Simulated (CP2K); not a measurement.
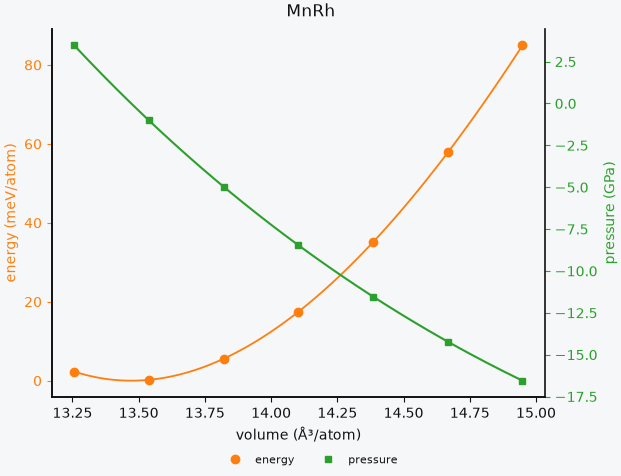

The plot gives the computed energy and pressure against volume for MnRh, space group Pm-3m (No. 221).

Starting cell:
```
CELL_PARAMETERS angstrom
3.04400 0.00000 0.00000
0.00000 3.04400 0.00000
0.00000 0.00000 3.04400
ATOMIC_POSITIONS crystal
Rh 0.50000 0.50000 0.50000
Mn 0.00000 0.00000 0.00000
```

Calculation (CP2K 2026.2): DFT in Gaussian orbitals with a plane-wave density, collinear spins; energies at scaled volumes of the given cell, shape and fractions fixed, counted from the fit's minimum, third-order Birch-Murnaghan fit. Level: PBEsol, collinear spin.

- k mesh: 9×9×9
- occupations: Fermi–Dirac
- smearing width: 0.1 eV
- potentials: GTH PBE with UZH TZVP basis (short range sets on d metals)
- density cutoff: 6803 eV
- program settings: ngrids 5, basis sets Rh TZVP-MOLOPT-PBE-GTH-q17, basis sets Mn TZVP-MOLOPT-SR-GTH-q15, cutoff ry 500 Ry, rel cutoff ry 60 Ry

What equilibrium volume and bulk modulus follow from the curve?

Answer. A third-order Birch–Murnaghan fit gives V0 = 13.47 Å³/atom, B0 = 208 GPa and B′ = 5.2.

How does the pressure vary with volume?

Answer. It falls from 3.47 GPa at volume 13.26 Å³/atom to −16.55 GPa at 14.95 Å³/atom, and changes sign near 13.48 Å³/atom.

Run time: the PBEsol equation of state behind this (2 atoms in its input) took 16 min of wall time on one thread of Intel Xeon 6975P-C (Granite Rapids). The host was shared with other jobs, which can slow a run.
